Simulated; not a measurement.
# SrAl3: a trial structure relaxed

Where does this trial cell of SrAl3 go when cell and atoms are let free?

Computed with an electronic-structure code (DFT PBE, scalar-relativistic, plane waves, PAW, unless a step's input says otherwise).

## Step 1: The system as given

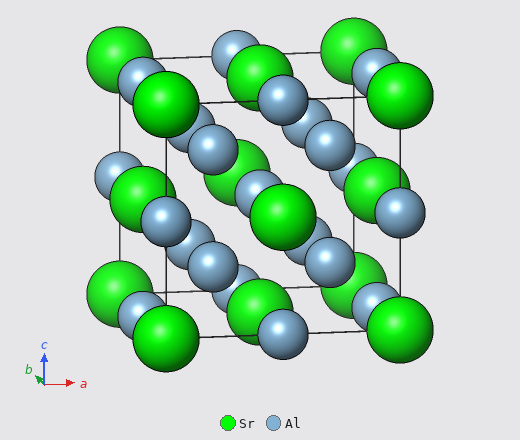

Start, viewed slightly off an axis; strontium green, aluminium light blue. Atoms on the faces are drawn again on the opposite ones. The cell drawn here is the conventional one.

Coordinates:

```cif
data_structure
_symmetry_space_group_name_H-M 'Fm-3m'
_symmetry_Int_Tables_number 225
_cell_length_a 6.6273
_cell_length_b 6.6273
_cell_length_c 6.6273
_cell_angle_alpha 90.000
_cell_angle_beta 90.000
_cell_angle_gamma 90.000
_cell_volume 291.07
loop_
_atom_site_label
_atom_site_type_symbol
_atom_site_symmetry_multiplicity
_atom_site_Wyckoff_symbol
_atom_site_fract_x
_atom_site_fract_y
_atom_site_fract_z
_atom_site_occupancy
Sr1 Sr 4 a 0.00000 0.00000 0.00000 1
Al1 Al 8 c 0.25000 0.75000 0.75000 1
Al2 Al 4 b 0.50000 0.00000 0.00000 1
```

A structure generator made this guess: species swapped into a database cell of V3Os (Fm-3m, No. 225), with Al on the V sites and Sr on the Os sites. Lengths come from tabulated atomic sizes and are only a guess.

## Step 2: The guess as it stands, on a coarse mesh

input.yaml reads:

```yaml
crystal:
  lattice:
    - [0.0, 3.31363269, 3.31363269]
    - [3.31363269, 0.0, 3.31363269]
    - [3.31363269, 3.31363269, 0.0]
  atoms:
    - { symbol: Sr, position: [0.0, 0.0, 0.0] }
    - { symbol: Al, position: [0.25, 0.25, 0.25] }
    - { symbol: Al, position: [0.75, 0.75, 0.75] }
    - { symbol: Al, position: [0.5, 0.5, 0.5] }
basis:
  ecutwfc: 420
kpoints:
  mp_grid: { grid: [4, 4, 4] }
hamiltonian:
  xc: pbe
scf:
  occupations: { method: gaussian, width: 0.1 }
  lower_state_search: "off"
output:
  forces: true
  stress: true
  eigenvalues: true
```

Run with:

```bash
> dft run input.yaml --threads 1 --pin off --max-ram 2560MiB --backend cpu --events-out ev --progress --plain --runs-dir out
```

The log of the run (excerpt; [...] marks lines left out):

```text
[...]
SCF converged after 6 iterations
Free energy (F): -5155.988302 eV
[...]
E sigma→0 (E₀):  -5155.984895 eV
Entropy (-TS):   -0.006813 eV (-1.703 meV/atom)
Fermi energy:    9.426516 eV
[...]
--- Forces (eV/Å), atoms counted from 1 ---
  atom   1  Sr    -0.00000000    -0.00000000    -0.00000000
  atom   2  Al    -0.00000000    -0.00000000    -0.00000000
  atom   3  Al    -0.00000000    -0.00000000     0.00000000
  atom   4  Al     0.00000000     0.00000000     0.00000000
[...]
--- Stress (GPa, compression-positive) ---
       12.749592      -0.000000      -0.000000
       -0.000000      12.749592       0.000000
       -0.000000      -0.000000      12.749592
  P = ⅓ Tr σ = 12.7496 GPa (127.496 kbar)
--- Band table (eV; the first three rows and the last of 8) ---
  k-point 0: bands = ["-25.0928", "-7.3852", "-7.3852", "-7.3852", "0.1744", "7.5627", "7.5627", "7.5627", "9.0684", "9.7552", "9.7552", "9.7552", "10.7236", "10.7236"]
[...]
```

It took 0.95 s on 1 thread of Intel Xeon at 2.80GHz (Skylake/Cascade Lake), shared host; peak memory 0.34 GiB.

The probe gives pressure 12.7 GPa, largest force 0.00 eV/Å, gap on this mesh none (metal). A guess like this is first relaxed loosely on the coarse mesh.

## Step 3: Rough relaxation on the coarse mesh

Edit input.yaml of step 2 so:

```diff
@@ -23 +23,6 @@
   eigenvalues: true
+relax:
+  adjacent_minimum: "off"
+  f_tol: 0.04
+  max_steps: 70
+  cell: { stress_tol: 0.4 }
```

Run with:

```bash
> dft run input.yaml --threads 1 --pin off --max-ram 2560MiB --backend cpu --events-out ev --progress --plain --runs-dir out
```

The log of the run:

```text
Warning: RAYON_NUM_THREADS=1 ignored (pool sized by the plan → 1); use --threads N
Engine: dft, x86_64-unknown-linux-gnu
Pseudopotentials: kind: paw
Pseudopotential: Sr, paw, valence charge 10, recommended cutoff 420 eV (normal), Sr.paw
Pseudopotential: Al, paw, valence charge 3, recommended cutoff 420 eV (normal), Al.paw
Functional definition: PBE
  parameter kappa = 0.804
  parameter beta = 0.06672455060314922
  exchange = pbe_x(kappa = kappa, mu = beta*pi^2/3)
  correlation = pbe_c(beta = beta)
Crystal: 4 atoms, lattice volume = 72.768 Å³
Basis set: ecut = 420 eV, 1411 PW (Γ), exchange–correlation on 64×64×64 points (8 copies of the dense FFT grid, shifted against one another)
Bands: 14, of which v1, the nominal top of the filled ones, is band 10 counted from 1 (9 counted from 0)
Symmetry: 48 space group operations
Space group: Fm-3m (ITA 225), of the structure as read, at distance tolerance 4.2e-5 Å
k-points: 8 of 64
Non-local potential: Sr, projectors of the file, l = 0: 3, l = 1: 2, l = 2: 2
Non-local potential: Al, projectors of the file, l = 0: 2, l = 1: 2, l = 2: 1
PAW form: soft (Blöchl's): semilocal exchange-correlation on the pseudo side does not see the compensation charge
PAW one-centre angular grid: Sr, 110 points (default); XC on 64 Gauss nodes
PAW one-centre angular grid: Al, 110 points (default); XC on 64 Gauss nodes
Initial density: superposition of atomic densities (neutral atoms: chi_scale 0, normalization atom), corrected by the library's trained network
Initial wavefunctions: pseudopotential atomic-orbital guess
Functional: x = pbe(κ = 0.804, μ = 0.2195149727645171), c = pbe(β = 0.06672455060314922)
SCF iter   1: F=—  HF=-5155.988197 eV  |F-HF|=—  |Δ(HF+E_count)|=         —  Δρ=7.29e-4  dr2=3.33e-4  ethr=1.77e-3  ⟨swp⟩=7.5  Hψ=855  notcnv=0
preconditioner: auto → none  [insulator: Δε(μ)=0.306 eV  Ē_g=10.703 eV  σ=0.100 eV  W_gap=0.83  n_scr=14 (ndim 8)  ℏωp=17.9 eV  f_vac=0.000  D(μ)=1.36/eV (n_scr^D=8)  ε∞_Penn≈3.8]
SCF iter   2: F=—  HF=-5155.988189 eV  |F-HF|=—  |Δ(HF+E_count)|=   8.03e-6  Δρ=3.59e-4  dr2=6.13e-5  ethr=1.75e-6  ⟨swp⟩=2.5  Hψ=282  notcnv=0
SCF iter   3: F=—  HF=-5155.988303 eV  |F-HF|=—  |Δ(HF+E_count)|=   1.14e-4  Δρ=9.85e-5  dr2=1.23e-5  ethr=3.22e-7  ⟨swp⟩=2.0  Hψ=153  notcnv=0
SCF iter   4: F=—  HF=-5155.988302 eV  |F-HF|=—  |Δ(HF+E_count)|=   1.55e-6  Δρ=2.35e-5  dr2=2.66e-7  ethr=6.49e-8  ⟨swp⟩=2.1  Hψ=160  notcnv=0
iter 5 did not close the SCF: its close was put off for the readings that it lacked (scf_convergence_deferred on its scf_iter line)
SCF iter   5: F=-5155.988302 eV  HF=-5155.988302 eV  |F-HF|=1.34e-9  |Δ(HF+E_count)|=   1.71e-7  Δρ=5.67e-6  dr2=1.12e-8  ethr=1.40e-9  ⟨swp⟩=2.6  Hψ=182  notcnv=0
SCF iter   6: F=-5155.988302 eV  HF=-5155.988302 eV  |F-HF|=1.07e-9  |Δ(HF+E_count)|=   3.17e-9  Δρ=1.09e-6  dr2=1.32e-9  ethr=5.88e-11  ⟨swp⟩=3.8  Hψ=534  notcnv=0
SCF 1 converged in 6 iterations: F = -5155.988302 eV  dr2 = 1.32e-9
relax step   1: F+E_penalty+E_count = -5155.98830184 eV  Δ(F+E_penalty+E_count) = +0.000e0 eV  max|allowed force component| = 1.156e-17 eV/Å  Δτ_max = 0.0000 Å  P = +12.750 GPa  Ω = 72.768 Å³  (6 SCF iters, dr2 threshold 1.00e-7 eV, accepted)
Crystal: 4 atoms, lattice volume = 83.938 Å³
Basis set: ecut = 420 eV, 1639 PW (Γ), exchange–correlation on 64×64×64 points (8 copies of the dense FFT grid, shifted against one another)
Initial density: handed on by an earlier stage of this run
Initial wavefunctions: those handed on with the density
iter 1 solved again at ethr=7.15e-5 eV; its pass at ethr=3.10e-3 eV (dr2=1.36e-2 eV) is discarded
SCF iter   1: F=—  HF=-5156.474299 eV  |F-HF|=—  |Δ(HF+E_count)|=         —  Δρ=4.27e-3  dr2=1.48e-2  ethr=7.15e-5  ⟨swp⟩=1.6  Hψ=823  notcnv=0
preconditioner: auto → none  [insulator: Δε(μ)=0.322 eV  Ē_g=5.546 eV  σ=0.100 eV  W_gap=0.70  n_scr=14 (ndim 8)  ℏωp=13.4 eV  f_vac=0.000  D(μ)=3.24/eV (n_scr^D=26)  ε∞_Penn≈6.9]
SCF iter   2: F=—  HF=-5156.467064 eV  |F-HF|=—  |Δ(HF+E_count)|=   7.23e-3  Δρ=1.76e-3  dr2=2.55e-3  ethr=7.15e-5  ⟨swp⟩=1.6  Hψ=143  notcnv=0
SCF iter   3: F=—  HF=-5156.465401 eV  |F-HF|=—  |Δ(HF+E_count)|=   1.66e-3  Δρ=2.02e-4  dr2=4.27e-5  ethr=1.34e-5  ⟨swp⟩=2.0  Hψ=176  notcnv=0
SCF iter   4: F=—  HF=-5156.465295 eV  |F-HF|=—  |Δ(HF+E_count)|=   1.06e-4  Δρ=4.39e-5  dr2=1.45e-6  ethr=2.25e-7  ⟨swp⟩=2.1  Hψ=169  notcnv=0
SCF iter   5: F=-5156.465295 eV  HF=-5156.465295 eV  |F-HF|=9.40e-9  |Δ(HF+E_count)|=   9.21e-8  Δρ=5.22e-6  dr2=3.00e-8  ethr=2.11e-9  ⟨swp⟩=6.9  Hψ=641  notcnv=0
SCF 2 converged in 5 iterations: F = -5156.465295 eV  dr2 = 3.00e-8
relax step   2: F+E_penalty+E_count = -5156.46529506 eV  Δ(F+E_penalty+E_count) = -4.770e-1 eV  max|allowed force component| = 2.429e-17 eV/Å  Δτ_max = 0.0000 Å  P = +2.351 GPa  Ω = 83.938 Å³  energy of the carried Pulay correction = -2.911e-3 eV  (5 SCF iters, dr2 threshold 4.00e-7 eV, accepted)
Crystal: 4 atoms, lattice volume = 86.951 Å³
Basis set: ecut = 420 eV, 1687 PW (Γ), exchange–correlation on 64×64×64 points (8 copies of the dense FFT grid, shifted against one another)
iter 1 solved again at ethr=3.93e-6 eV; its pass at ethr=3.10e-3 eV (dr2=7.46e-4 eV) is discarded
SCF iter   1: F=—  HF=-5156.492297 eV  |F-HF|=—  |Δ(HF+E_count)|=         —  Δρ=9.52e-4  dr2=8.31e-4  ethr=3.93e-6  ⟨swp⟩=2.2  Hψ=822  notcnv=0
preconditioner: auto → none  [insulator: Δε(μ)=0.315 eV  Ē_g=5.437 eV  σ=0.100 eV  W_gap=0.74  n_scr=14 (ndim 8)  ℏωp=13.2 eV  f_vac=0.000  D(μ)=3.06/eV (n_scr^D=14)  ε∞_Penn≈6.9]
SCF iter   2: F=—  HF=-5156.491933 eV  |F-HF|=—  |Δ(HF+E_count)|=   3.63e-4  Δρ=4.15e-4  dr2=1.40e-4  ethr=3.93e-6  ⟨swp⟩=1.8  Hψ=144  notcnv=0
SCF iter   3: F=—  HF=-5156.491750 eV  |F-HF|=—  |Δ(HF+E_count)|=   1.84e-4  Δρ=7.51e-5  dr2=1.08e-5  ethr=7.36e-7  ⟨swp⟩=2.1  Hψ=182  notcnv=0
SCF iter   4: F=-5156.491746 eV  HF=-5156.491746 eV  |F-HF|=1.18e-7  |Δ(HF+E_count)|=   3.94e-6  Δρ=1.79e-5  dr2=3.14e-7  ethr=2.11e-9  ⟨swp⟩=5.1  Hψ=653  notcnv=0
SCF 3 converged in 4 iterations: F = -5156.491746 eV  dr2 = 3.14e-7
relax step   3: F+E_penalty+E_count = -5156.49174568 eV  Δ(F+E_penalty+E_count) = -2.645e-2 eV  max|allowed force component| = 2.891e-17 eV/Å  Δτ_max = 0.0000 Å  P = +0.573 GPa  Ω = 86.951 Å³  energy of the carried Pulay correction = -3.627e-3 eV  (4 SCF iters, dr2 threshold 4.00e-7 eV, accepted)
Crystal: 4 atoms, lattice volume = 87.969 Å³
Basis set: ecut = 420 eV, 1759 PW (Γ), exchange–correlation on 64×64×64 points (8 copies of the dense FFT grid, shifted against one another)
iter 1 solved again at ethr=3.13e-7 eV; its pass at ethr=3.10e-3 eV (dr2=5.95e-5 eV) is discarded
SCF iter   1: F=—  HF=-5156.493556 eV  |F-HF|=—  |Δ(HF+E_count)|=         —  Δρ=2.91e-4  dr2=8.54e-5  ethr=3.13e-7  ⟨swp⟩=3.5  Hψ=868  notcnv=0
preconditioner: auto → none  [insulator: Δε(μ)=0.307 eV  Ē_g=5.400 eV  σ=0.100 eV  W_gap=0.72  n_scr=14 (ndim 8)  ℏωp=13.1 eV  f_vac=0.000  D(μ)=2.95/eV (n_scr^D=14)  ε∞_Penn≈6.9]
SCF iter   2: F=—  HF=-5156.493383 eV  |F-HF|=—  |Δ(HF+E_count)|=   1.73e-4  Δρ=1.29e-4  dr2=1.38e-5  ethr=3.13e-7  ⟨swp⟩=2.4  Hψ=152  notcnv=0
SCF iter   3: F=—  HF=-5156.493375 eV  |F-HF|=—  |Δ(HF+E_count)|=   7.56e-6  Δρ=2.71e-5  dr2=1.47e-6  ethr=7.27e-8  ⟨swp⟩=2.1  Hψ=187  notcnv=0
SCF iter   4: F=-5156.493375 eV  HF=-5156.493375 eV  |F-HF|=7.97e-9  |Δ(HF+E_count)|=   5.56e-7  Δρ=6.00e-6  dr2=2.87e-8  ethr=2.11e-9  ⟨swp⟩=6.8  Hψ=612  notcnv=0
SCF 4 converged in 4 iterations: F = -5156.493375 eV  dr2 = 2.87e-8
relax step   4: F+E_penalty+E_count = -5156.49337462 eV  Δ(F+E_penalty+E_count) = -1.629e-3 eV  max|allowed force component| = 3.354e-17 eV/Å  Δτ_max = 0.0000 Å  P = +0.018 GPa  Ω = 87.969 Å³  energy of the carried Pulay correction = -3.862e-3 eV  (4 SCF iters, dr2 threshold 4.00e-7 eV, accepted)
Basis set: ecut = 420 eV, 1759 PW (Γ), exchange–correlation on 72×72×72 points (8 copies of the dense FFT grid, shifted against one another)
Initial wavefunctions: pseudopotential atomic-orbital guess (no wavefunctions were taken with the density)
iter 1 solved again at ethr=4.79e-7 eV; its pass at ethr=3.10e-3 eV (dr2=9.09e-5 eV) is discarded
SCF iter   1: F=—  HF=-5156.502657 eV  |F-HF|=—  |Δ(HF+E_count)|=         —  Δρ=1.63e-4  dr2=2.67e-6  ethr=4.79e-7  ⟨swp⟩=3.0  Hψ=1185  notcnv=0
preconditioner: auto → none  [insulator: Δε(μ)=0.308 eV  Ē_g=5.398 eV  σ=0.100 eV  W_gap=0.72  n_scr=14 (ndim 8)  ℏωp=13.1 eV  f_vac=0.000  D(μ)=2.95/eV (n_scr^D=14)  ε∞_Penn≈6.9]
SCF iter   2: F=—  HF=-5156.502684 eV  |F-HF|=—  |Δ(HF+E_count)|=   2.68e-5  Δρ=8.26e-5  dr2=6.11e-7  ethr=1.41e-8  ⟨swp⟩=2.0  Hψ=157  notcnv=0
SCF iter   3: F=—  HF=-5156.502689 eV  |F-HF|=—  |Δ(HF+E_count)|=   4.91e-6  Δρ=1.09e-5  dr2=5.16e-8  ethr=3.22e-9  ⟨swp⟩=2.2  Hψ=171  notcnv=0
SCF iter   4: F=-5156.502689 eV  HF=-5156.502689 eV  |F-HF|=2.57e-9  |Δ(HF+E_count)|=   1.26e-7  Δρ=1.90e-6  dr2=1.93e-9  ethr=1.35e-11  ⟨swp⟩=5.0  Hψ=671  notcnv=0
SCF 5 converged in 4 iterations: F = -5156.502689 eV  dr2 = 1.93e-9
relax step   5: F+E_penalty+E_count = -5156.50268891 eV  Δ(F+E_penalty+E_count) = -9.314e-3 eV  max|allowed force component| = 3.816e-17 eV/Å  Δτ_max = 0.0000 Å  P = +0.135 GPa  Ω = 87.969 Å³  stress off target by 1.35e-1 GPa  SCF on the basis re-selected at this cell (its energy is not comparable with the rows above)  (4 SCF iters)
basis re-selected at this cell: Δ(F+E_penalty+E_count) = -9.314e-3 eV, ΔP = +0.117 GPa vs the last step (what re-selecting the basis moved, of the pressure what is left beyond the Pulay correction that the steps carried, after the strain that the cell walked since its last selection, with what the two solves' SCF thresholds leave and, on support functions, any second-order correction that the steps lacked; it is no measure of the basis error at this ecutwfc). The dense FFT grid was sized anew with the basis: this SCF ran on 36×36×36 points, the steps before it on 32×32×32, so part of this shift can come from that change (see relax.cell in the input reference). This SCF's stress stands 1.35e-1 GPa from its target on what of the cell is left free (relax.cell.stress_tol is 4.00e-1 GPa) and its largest allowed force component is 3.82e-17 eV/Å (relax.f_tol is 4.00e-2 eV/Å): within both
SCF converged after 4 iterations
Free energy (F): -5156.502689 eV
Harris-Foulkes:  -5156.502689 eV  (|F-HF|=2.57e-9)
Internal energy: -5156.487934 eV  (E = F + TS)
E sigma→0 (E₀):  -5156.495312 eV
Entropy (-TS):   -0.014755 eV (-3.689 meV/atom)
Fermi energy:    7.505882 eV
--- Per-component energies (eV) ---
  E_band       = -66.464182
  E_kinetic    = 310.256643
  E_local      = -697.771702  (includes V_loc(G=0)·N_el)
  E_nonlocal   = 233.428740
  E_hartree    = 192.703987
  E_xc         = -290.734849
  E_vxc        = -246.664516  (∫ρ·V_xc dr)
  E_paw        = -4096.284622  (= ΣΔE_a)
  E_vpaw       = -51.121137  (= ΣTr[D̂ρ^β])
  E_aug_tail   = -0.000007  (compensation charges beyond the density's cutoff)
  E_ewald      = -808.086124
  E_smearing   = -0.014755  (= −TS)
  E_closure    = 0.000000  (closes the sum)
  Σ components = -5156.502689   (vs F -5156.502689, Δ=0.00e0)
--- Forces (eV/Å), atoms counted from 1 ---
  atom   1  Sr     0.00000000     0.00000000     0.00000000
  atom   2  Al     0.00000000    -0.00000000     0.00000000
  atom   3  Al     0.00000000     0.00000000    -0.00000000
  atom   4  Al    -0.00000000     0.00000000     0.00000000
  max |Σ_I F_I| component: 2.78e-17 eV/Å
--- Stress (GPa, compression-positive) ---
        0.135362      -0.000000      -0.000000
       -0.000000       0.135362      -0.000000
       -0.000000      -0.000000       0.135362
  P = ⅓ Tr σ = 0.1354 GPa (1.354 kbar)
--- Band table (eV; the first three rows and the last of 8) ---
  k-point 0: bands = ["-27.3664", "-9.5432", "-9.5432", "-9.5432", "-1.0062", "6.0024", "6.0024", "6.0024", "6.2844", "7.7715", "7.7715", "7.7715", "8.5249", "9.0530"]
  k-point 1: bands = ["-27.3650", "-9.5966", "-9.5495", "-9.5495", "-0.3647", "3.5756", "5.8654", "5.8654", "6.2135", "7.4636", "7.4636", "8.9424", "10.2846", "10.3750"]
  k-point 2: bands = ["-27.3636", "-9.6482", "-9.5558", "-9.5558", "1.1717", "1.4428", "5.5673", "5.5673", "5.9306", "8.1362", "8.1362", "8.3053", "9.8394", "9.8394"]
  k-point 7: bands = ["-27.3627", "-9.6099", "-9.6099", "-9.5791", "2.0002", "2.4875", "2.4875", "4.2598", "7.3819", "7.3819", "9.3177", "9.9153", "10.0753", "12.0264"]
--- Relaxed structure (4 steps of the walk, 4 accepted, 1 SCFs on fresh bases) ---
  F+E_penalty+E_count = -5156.50268891 eV   max|allowed force component| = 3.816e-17 eV/Å   (the final SCF, on the basis selected at the relaxed cell)
  cell:  # Å, volume = 87.9692 Å³
    - [-1.426704169210765e-33, 3.529936800373088, 3.529936800373087]
    - [3.529936800373088, -1.7833802115134557e-34, 3.529936800373087]
    - [3.529936800373088, 3.529936800373088, -1.0190744065791178e-33]
  atoms:
    - { symbol: Sr, position: [4.7062825544822276e-33, -3.406118787069087e-33, -2.426833621159539e-33] }
    - { symbol: Al, position: [0.24999999999999997, 0.24999999999999997, 0.2500000000000001] }
    - { symbol: Al, position: [0.7499999999999998, 0.7499999999999998, 0.7500000000000004] }
    - { symbol: Al, position: [0.49999999999999994, 0.49999999999999994, 0.5000000000000002] }
```

Run time: 4.4 s. Hardware: 1 thread of Intel Xeon at 2.80GHz (Skylake/Cascade Lake), shared host; peak memory 0.38 GiB.

Step by step:

```csv
step,energy from step 1 (eV/cell),largest force component (eV/Å),pressure (GPa),volume (Å³)
1,0.0000,0.0000,12.75,72.77
2,-0.4770,0.0000,2.35,83.94
3,-0.5034,0.0000,0.57,86.95
4,-0.5051,0.0000,0.02,87.97
5,-0.5144,0.0000,0.14,87.97
```

Step 1 is the start. Step 5 repeats the geometry before it on a plane-wave basis chosen anew for that cell, so its energy need not be comparable with the rows above.

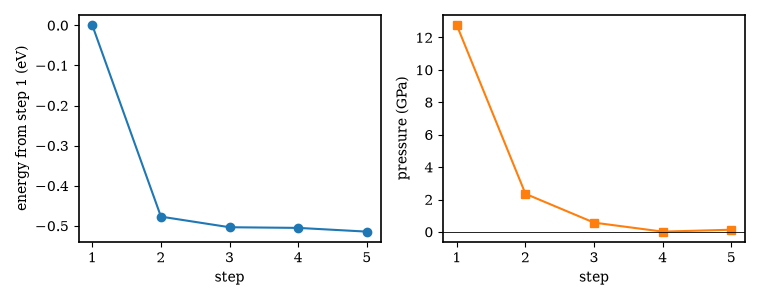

Energy and pressure along the relaxation.

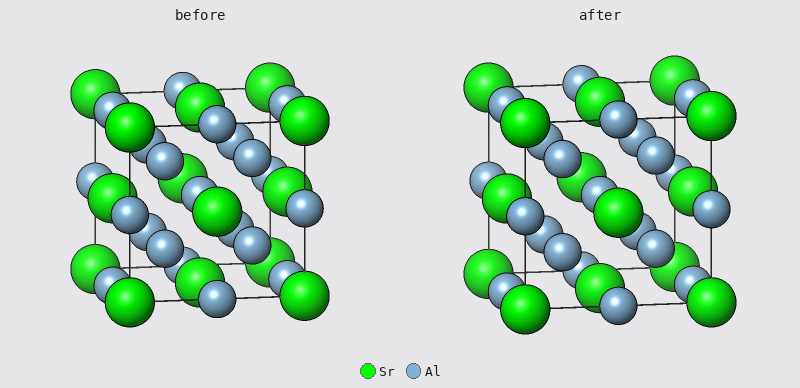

The structure before (left) and after (right) the relaxation, drawn at the same scale.

Lengths and angles in the start's conventional setting:

|  | before | after | change |
| --- | --- | --- | --- |
| a (Å) | 6.627 | 7.060 | +6.5 % |
| b (Å) | 6.627 | 7.060 | +6.5 % |
| c (Å) | 6.627 | 7.060 | +6.5 % |
| volume (Å³/atom) | 18.19 | 21.99 | +20.9 % |
| shortest distance (Å) | 2.870 | 3.057 | +6.5 % |
| space group (0.01 Å) | Fm-3m | Fm-3m | same |

The run keeps the 48 symmetry operations of the start, so it could not have lowered the symmetry.

[end of part 1 of 2]
